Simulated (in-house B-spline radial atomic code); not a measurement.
# Ru: ionisation energy by several methods

Aim: the ionisation energy of Ru by several methods, each as the difference of two self-consistent energies (Ru and the next ion, [Kr] 4d7).

The numbers are computed with in-house B-spline radial atomic code version 1 (Dirac-Coulomb, several functionals; spherical all-electron atom at the radial basis limit), except any that are marked as measured or tabulated.

**1. Starting point**

| Quantity | Value |
| --- | --- |
| element | ruthenium (Z = 44) |
| charge | 0 |
| electrons | 44 |
| configuration | [Kr] 4d7 5s1 |
| nucleus | Fermi, rms radius 4.481 fm |

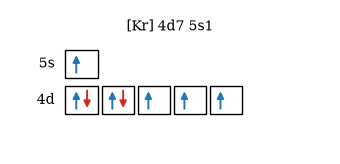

Occupation of the outer shells (arrows by Hund's rule).

The boxes only draw the filling; these runs are spin-restricted and spherical.

**2. PBE, a GGA**

Settings, as recorded:

```ini
Z = 44
electrons = 44.0
configuration = [Kr] 4d7 5s1
hamiltonian = dirac
method = pbe,pbe
spin_polarised = False
nucleus = fermi
rms_radius = 4.4809
mass_number = 102
atomic_mass = 101.904340312
speed_of_light = 137.035999084
```

**3. relativistic LDA**

Settings: those of step 2 with these lines changed.

```diff
@@ -4,3 +4,3 @@
 hamiltonian = dirac
-method = pbe,pbe
+method = lda_x_rel,vwn
 spin_polarised = False
```

**4. BP86, a GGA**

Settings: those of step 3 with these lines changed.

```diff
@@ -4,3 +4,3 @@
 hamiltonian = dirac
-method = lda_x_rel,vwn
+method = b88,p86
 spin_polarised = False
```

**5. PBEsol, a GGA**

Settings: those of step 4 with these lines changed.

```diff
@@ -4,3 +4,3 @@
 hamiltonian = dirac
-method = b88,p86
+method = pbesol
 spin_polarised = False
```

**6. AM05, a GGA**

Settings: those of step 5 with these lines changed.

```diff
@@ -4,3 +4,3 @@
 hamiltonian = dirac
-method = pbesol
+method = am05
 spin_polarised = False
```

**7. LDA (PW92)**

Settings: those of step 6 with these lines changed.

```diff
@@ -4,3 +4,3 @@
 hamiltonian = dirac
-method = am05
+method = lda,pw
 spin_polarised = False
```

Q: The tabulated ionisation energy is 7.3605 ± 5e-05 eV (measured; NIST Atomic Spectra Database). What does each method give, and which comes nearest?

**Answer**, as computed:

| method | rung | total energy (hartree) | ΔSCF (eV) | −ε highest (eV) | ΔSCF less tabulated (eV) |
| --- | --- | --- | --- | --- | --- |
| relativistic LDA | LDA | -4521.4711 | 7.584 | 4.493 (5s1/2) | +0.223 |
| LDA (PW92) | LDA | -4526.9895 | 7.606 | 4.511 (5s1/2) | +0.246 |
| PBE | GGA | -4531.4648 | 7.294 | 4.240 (5s1/2) | -0.067 |
| BP86 | GGA | -4532.4029 | 7.470 | 4.431 (5s1/2) | +0.109 |
| PBEsol | GGA | -4529.1451 | 7.301 | 4.269 (5s1/2) | -0.060 |
| AM05 | GGA | -4527.1934 | 7.248 | 4.209 (5s1/2) | -0.112 |

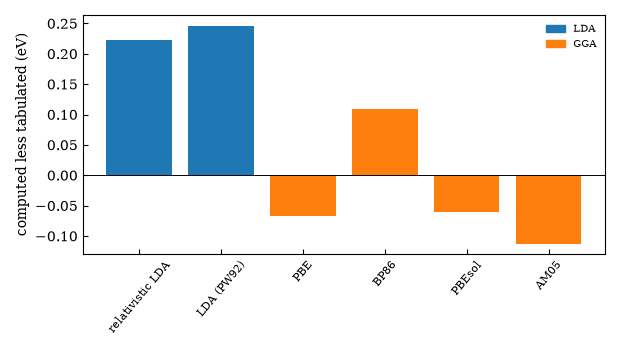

Error of each method against the tabulated value; one colour a rung.

What this shows: Against the tabulated ionisation energy, 7.3605 ± 5e-05 eV (measured; NIST Atomic Spectra Database), the best here is PBEsol (-0.060 eV) and the worst LDA (PW92) (+0.246 eV, or 3.3 %). PBE is off by -0.067 eV. Open shells are averaged (over orientations, and over spins where the run is restricted), while tables refer to the lowest levels. For the semilocal functionals minus the highest level recovers only 58 to 59 % of their own ΔSCF value, a mark of self-interaction.

**Sources of the measured values.**

From NIST Atomic Spectra Database: ionisation energy of Ru 7.3605 eV.

Cost: 6 timed runs behind this needed 3.1 to 3.2 s of wall time each (median 3.2 s), on one thread (processor not recorded).
